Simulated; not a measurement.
# AlGaN2 (P3m1): H_N, q = +2, part 2 of 2

Wanted: the geometry of H_N at charge +2 in AlGaN2 (P3m1), and the states that it brings. We take a cell of 72 host atoms with 1 N taken out and 1 H put in.

Plane-wave PAW DFT, PBEsol; relaxation and single points of a defect supercell at fixed charge in a uniform background.

So far: Set-up; Relaxation, PBEsol.

## (2) Relaxation, PBEsol (continued)

Level of this step: plane-wave PAW DFT, PBEsol; relaxation of all atoms of a defect supercell at fixed charge in a uniform background.

Step by step:

```
step  energy less that of the first step (eV)  largest force component (eV/Å)
   1                                   0.0000                          3.3436
   2                                  -2.6340                          1.4835
   3                                  -3.3180                          0.3916
   4                                  -3.3682                          0.1626
   5                                  -3.3609                          0.2090
   6                                  -3.3768                          0.1042
   7                                  -3.3808                          0.0158
   8                                  -3.3808                          0.0159
```

Relaxation step 5 was tried and not accepted.

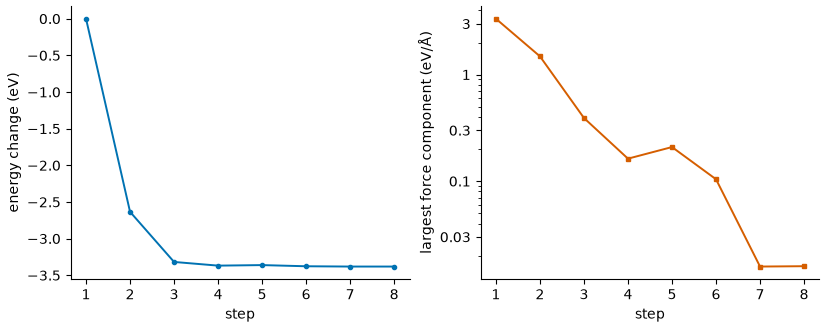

Energy and largest force along the relaxation.

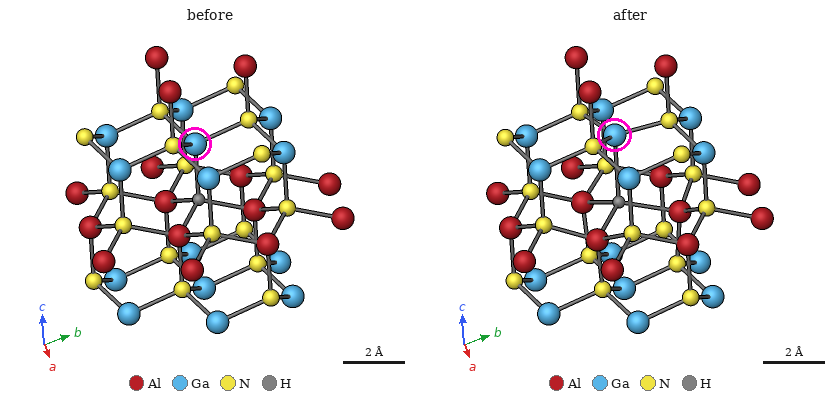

Before and after: the atoms that start within 5 Å of the centre. Ga38, which moves most, is ringed if it is among them.

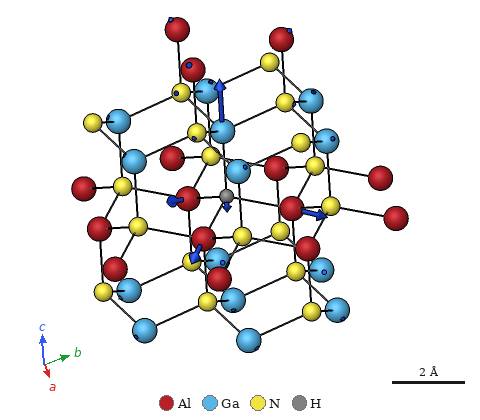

Displacements in the relaxation from the typed sites near the centre, exaggerated, the mean shift taken out; the longest in the cell stands for 0.34 Å.

The atoms that moved most (Å, from the sites as typed, ahead of the random displacement, the mean shift of all atoms taken out):

```
atom      dx      dy      dz  length
Ga38  -0.002   0.002   0.337   0.337
Al65   0.004   0.190  -0.071   0.203
Al33  -0.163  -0.098  -0.071   0.203
Al57   0.163  -0.093  -0.073   0.202
 H39   0.010  -0.004  -0.079   0.080
Al61   0.026  -0.015   0.029   0.042
Al69   0.002   0.028   0.028   0.040
Al37  -0.024  -0.016   0.028   0.040
```

The largest force component ends at 0.0159 eV/Å, within the tolerance of 0.02 eV/Å. The energy fell by 3.38 eV, counted from the randomly displaced start.

Neighbours of H39 at the end:

```
atom  distance (Å)
Al57         2.074
Al65         2.089
Al33         2.093
Ga38         2.377
 N60         3.003
 N68         3.010
 N36         3.014
Ga34         3.080
 N63         3.136
 N31         3.137
```

## (3) Single point

The relaxed structure is kept and the sampling changed to a 2×2×2 shifted mesh. This run also reports how far each state near the gap is spread.

The sampling is now a 2×2×2 shifted mesh.

File qp2.point/input.yaml:

```yaml
crystal:
  checkpoint: "../qp2.relax.run"
  host: checkpoint
total_charge: 2
basis:
  ecutwfc: 420
  xc_grid: 2
hamiltonian:
  xc: pbesol
kpoints:
  mp_grid: { grid: [2, 2, 2], shift: [0.5, 0.5, 0.5] }
scf:
  occupations: { method: fermi_dirac, width: 0.01 }
  max_iter: 60
output:
  forces: true
  eigenvalues: true
  charged_corrections:
    epsilon: [5.11, 5.11, 5.28]
    static_epsilon: [9.11, 9.11, 10.27]
    defect_position: [0.555556, 0.444444, 0.55628]
  eigenstates: { localisation: true }
  populations: true
  band_densities: [{ bands: [v1, v1] }, { bands: [c1, c1] }]
  write_density: true
  write_potential: true
  volumetric_format: npy
checkpoint:
  read: "../qp2.relax.run"
  write: "../qp2.point.run"
  compress: false
  write_wavefunctions: false
  write_every: 100000
```

The run is started by

```sh
$ dft run input.yaml --threads 4 --pin off --max-ram 7536MiB --backend cpu --events-out ev --progress --plain --runs-dir out
```

Numbers of over 12 decimals in the logs are rounded to 6 here.

The program printed:

```text
[...]
crystal.checkpoint: the structure is that of <dir>, a `relax` run, at its step 8: its result, under pbesol at a charge of 2 e; 72 atoms read, 0 with a starting moment; crystal.structure_sha256 for this input is
[...]
Crystal: 72 atoms, lattice volume = 786.622 Å³
Basis set: ecut = 420 eV, 15335 PW (Γ), exchange–correlation on 128×128×144 points (8 copies of the dense FFT grid, shifted against one another)
Bands: 303, of which v1, the nominal top of the filled ones, is band 231 counted from 1 (230 counted from 0)
Symmetry: 1 space group operations
[...]
k-points: 4 of 8 (time reversal used)
[...]
SCF iter   7: F=-90171.033527 eV  HF=-90171.033527 eV  |F-HF|=6.14e-9  |Δ(HF+E_count)|=   6.40e-9  Δρ=1.27e-6  dr2=1.62e-8  ethr=2.16e-11  ⟨swp⟩=10.8  Hψ=7152  notcnv=0
SCF 1 converged in 7 iterations: F = -90171.033527 eV  dr2 = 1.62e-8
[...]
SCF converged after 7 iterations
Free energy (F): -90171.033527 eV
[...]
Internal energy: -90171.033527 eV  (E = F + TS)
E sigma→0 (E₀):  -90171.033527 eV
Fermi energy:    9.877256 eV
[...]
--- Forces (eV/Å), atoms counted from 1 ---
  atom   1  Al    -0.07647878     0.04525463    -0.06579174
  atom   2  Ga     0.01112256     0.00491248     0.00417880
  [... 12 atoms left out ...]
  atom  15  N     -0.05631347     0.01618460    -0.04369127
  [... 17 atoms left out ...]
  atom  33  Al    -0.00402376     0.05139327    -0.03569910
  [... 2 atoms left out ...]
  atom  36  N      0.00090554    -0.00373972     0.00747772
  [... 1 atom left out ...]
  atom  38  Ga    -0.00524698    -0.00099823     0.02116981
  atom  39  H     -0.01207285     0.00218576    -0.01416873
  [... 7 atoms left out ...]
  atom  47  N     -0.04041795     0.04181394    -0.03156781
  [... 9 atoms left out ...]
  atom  57  Al     0.01082797    -0.00911022     0.02088028
  [... 2 atoms left out ...]
  atom  60  N      0.00588067    -0.00552835     0.01128715
  [... 4 atoms left out ...]
  atom  65  Al    -0.04440406    -0.02599715    -0.03015509
  [... 2 atoms left out ...]
  atom  68  N     -0.00093999     0.01087101    -0.00292908
  [... 4 atoms left out ...]
  max |Σ_I F_I| component: 1.22e-4 eV/Å
[...]
F Makov-Payne    = n/a  (the rows are of the electrons' constant alone; dft place-levels tells what screens the charge)
[...]
--- Band table (eV) ---
[...]
[... further k-points left out ...]
--- Löwdin populations: 72 sites ---
  site symbol       q [e]
     0     Al      1.8975
     1     Ga     12.2484
  [... 12 atoms left out ...]
    14      N      5.9171
  [... 17 atoms left out ...]
    32     Al      1.9129
  [... 2 atoms left out ...]
    35      N      5.7858
  [... 1 atom left out ...]
    37     Ga     12.2504
    38      H      1.1725
  [... 7 atoms left out ...]
    46      N      5.9171
  [... 9 atoms left out ...]
    56     Al      1.9179
  [... 2 atoms left out ...]
    59      N      5.7861
  [... 4 atoms left out ...]
    64     Al      1.9133
  [... 2 atoms left out ...]
    67      N      5.7860
  [... 4 atoms left out ...]
  spilling = 0.003798 (of n_electrons = 462.000000)
--- Band densities, each state counted as filled ---
  window                                       electrons  max residual (eV)  cut levels
  bands: [v1, v1]                               2.000000             3.5e-9           0
  bands: [c1, c1]                               2.000000             2.0e-4           0
```

Run time: 74 s. Hardware: 4 threads of Arm Neoverse V2, shared host; peak memory 4.3 GiB.

In the SCF lines HF is the Harris–Foulkes energy and dr2 the Hartree energy of the density residual, in eV; the loop may stop once dr2 is under the threshold and the program's other checks hold. Hψ counts applications of the Hamiltonian.

Under PBEsol at a 2×2×2 shifted mesh the largest force component on this structure is 0.08 eV/Å.

States next to the filling edge at the first k-point, on the run's own zero (eigenstates.tsv). The participation number counts the atoms that a state is spread over, of 72; bands count from 0.

```
spin  band  energy (eV)  occupation  participation  largest share on  share
both   225        7.714        2.00           39.6               N52   0.06
both   226        7.773        2.00           39.5               N64   0.04
both   227        7.826        2.00           28.8                N8   0.07
both   228        7.864        2.00           37.5               N12   0.06
both   229        7.980        2.00           36.5               N28   0.05
both   230        8.081        2.00           34.8               N44   0.05
both   231       11.554        0.00           10.7               H39   0.22
both   232       11.606        0.00            9.5              Ga38   0.22
both   233       11.807        0.00            9.7               H39   0.24
both   234       12.565        0.00           57.4              Ga34   0.04
both   235       12.912        0.00           61.6              Al65   0.03
```

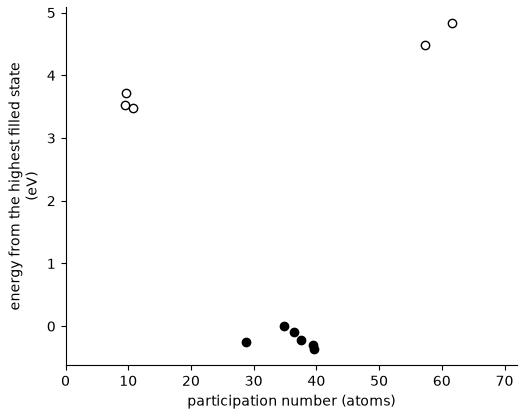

States next to the filling edge at the first k-point: energy against spread. Filled marks are occupied, open marks empty.

Under PBEsol at the first k-point of a 2×2×2 shifted mesh, the highest filled state is spread over 35 of 72 atoms, and the lowest empty one, 3.47 eV above it, is spread over 11 of 72 atoms.

Löwdin populations of the atoms near the centre, and their excess over far atoms of the same element, which can also hold differences between inequivalent host sites (the log counts sites from 0):

```
atom  distance from the centre (Å)  electrons  excess
 H39                          0.09      1.173       -
Al33                          2.11      1.913   0.022
Al65                          2.11      1.913   0.023
Al57                          2.11      1.918   0.027
Ga38                          2.29     12.250   0.002
 N68                          3.08      5.786  -0.067
 N36                          3.08      5.786  -0.067
 N60                          3.08      5.786  -0.067
```

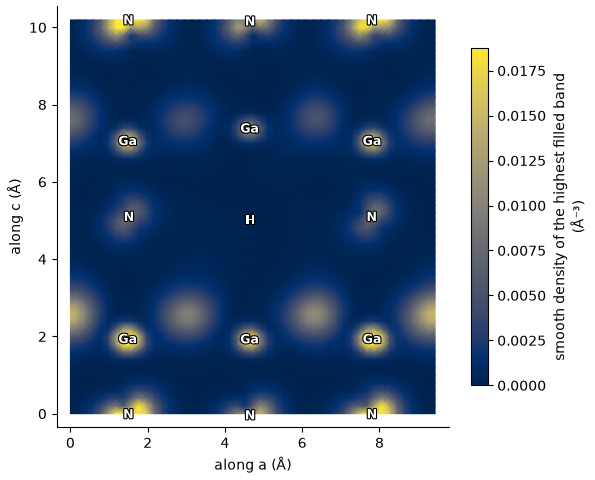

Smooth density of the highest filled band in the ac plane at fractional y = 0.444, through the centre, with atoms of Ga and N and H within 0.45 Å of it.

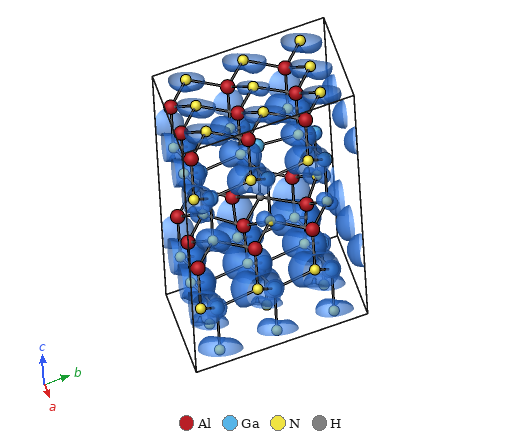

Surface of smooth density of the highest filled band = 0.0055 Å⁻³, which holds about 70 % of the integral of its size.

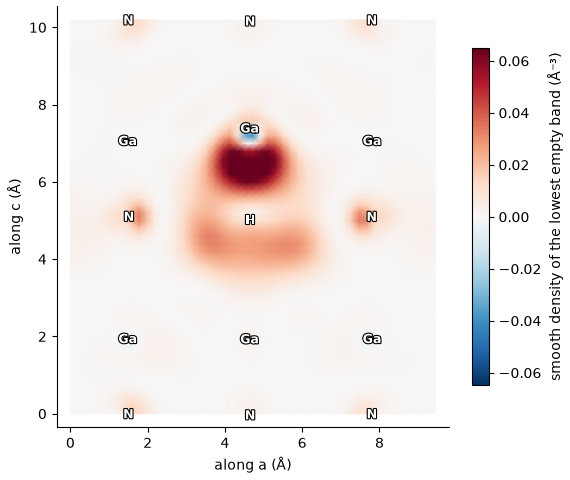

Smooth density of the lowest empty band in the ac plane at fractional y = 0.444, through the centre, with atoms of Ga and N and H within 0.45 Å of it.

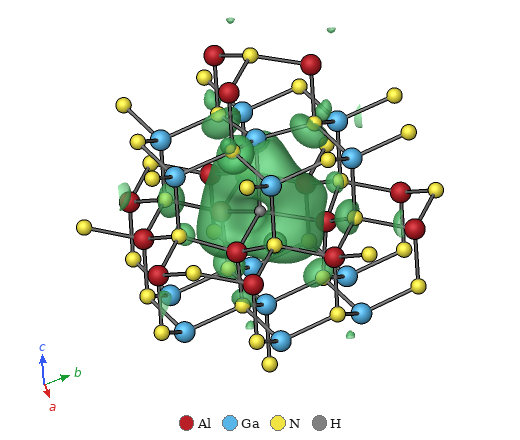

Surfaces of smooth density of the lowest empty band = ±0.017 Å⁻³, which hold about 50 % of the integral of its size. The two colours are the two signs. Atoms within 5.5 Å of the centre are drawn.

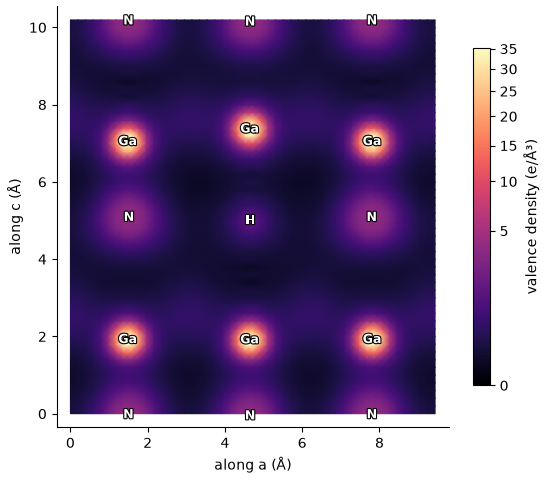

Valence density in the ac plane at fractional y = 0.444, through the centre, with atoms of Ga and N and H within 0.45 Å of it. It is the smooth field of the valence electrons, not physical close to the nuclei. The colour scale is stretched toward low values.

From the caveats of place-levels on the PBEsol run of this state at a 2×2×2 shifted mesh, each cut to its opening words:

- charge +2: it parts from the run at its places by a charge that spreads by about 2 Å along one vector (1.4 Å or more is wide), by its potential at epsilon [5.11, 5.11, [...]
- charge +2: its alignment with the host at atomic sites is doubtful: the mean over the far sites moves by -0.0549 eV from their farther parts to their nearer, more than [...]

## (4) What came out

| Property | Result |
| --- | --- |
| charge | +2 |
| total moment | none, the run has no spin polarisation |
| energy gained in the first finished relaxation of this state as set up | 3.38 eV, from the randomly displaced start |
| largest displacement from the ideal sites | 0.34 Å |
| neighbours of H39 | Al 2.07, Al 2.09, Al 2.09, Ga 2.38, N 3.00, N 3.01, N 3.01 Å |
| move of H39 off its site | 0.08 Å |
| highest filled state at the first k-point | spread over 35 of 72 atoms |
| lowest empty state at the first k-point | 3.47 eV above it, spread over 11 of 72 atoms |

At charge +2 the cell relaxes by 3.38 eV from its start (a figure that depends in part on that start) in its first finished relaxation; after the last one (PBEsol) atoms stand up to 0.34 Å from the ideal sites; at the first k-point the highest filled state is spread over 35 of 72 atoms and the lowest empty one lies 3.47 eV above it. place-levels (PBEsol) holds charge +2 at 0 μB, and puts (+3/+2) at 0.00 eV (with band filling) and (+2/+1) at 1.95 eV (no change of the lowest state) above the valence top, with a gap of 2.82 eV. The energy fell by 3.381 eV from the randomly displaced start; against the sites as typed, Ga38 ends farthest off, by 0.34 Å, once the mean shift is taken out. Against a neutral run at the same places, place-levels reads the difference in charge as wide (1.98 Å where it is widest against the cell, wide from 1.42 Å); the carrier so read can be that of either run. Limits: PBEsol makes the gap too small and tends to spread out bound carriers.

[Logs are printed without paths, hosts, clocks, repeated set-up lines and the standing remarks that a program may print on its own settings, such as how far it seeks lower states.]

[Hosts, paths, dates, database ids (printed as entryN), source tags and the programs' standing remarks are cut or masked in the printed files.]

[A defect's name tells the site on which it was built; relaxed atoms can leave that site.]

[For some hosts the program warned that the k-mesh of the response run may be too coarse for force constants and the static dielectric constant; such warnings are not shown here.]
